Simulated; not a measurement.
# Bands of RbLuSe₂ along high-symmetry lines

RbLuSe₂ in the trigonal space group R3̄m; a = 4.092 Å and c = 23.539 Å. The plot shows bands calculated with the PBEsol functional (a plane-wave cutoff of 1361 eV and 9 × 9 × 9 k-points). Dots are the computed points. Zero is the top of the valence band.

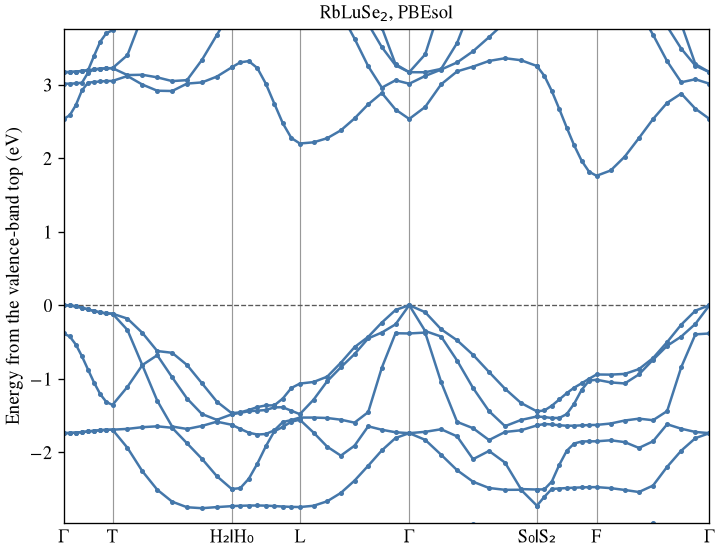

**Where on the path does the valence band peak?** At Γ.

**Where is the bottom of the conduction band?** At F.

**Is the gap on this path direct, and how large is it?** Indirect, 1.76 eV; the smallest vertical gap is 2.53 eV.

Gaps from PBEsol tend to fall short of measured ones, often by a third or more. The run leaves out spin–orbit coupling, which splits some of these bands by up to a few tenths of an eV.

Run times and hardware (PBEsol, RbLuSe2, 4 atoms, k-mesh 9×9×9, cutoff 1360.6 eV), all on 2 threads of Intel Xeon 6975P-C (Granite Rapids), shared host:

| run | dense mesh | wall time |
| --- | --- | --- |
| SCF | – | 37 s |
| SCF, dense-mesh levels and bands, from a saved state | 18×18×18 | 2.8 min |
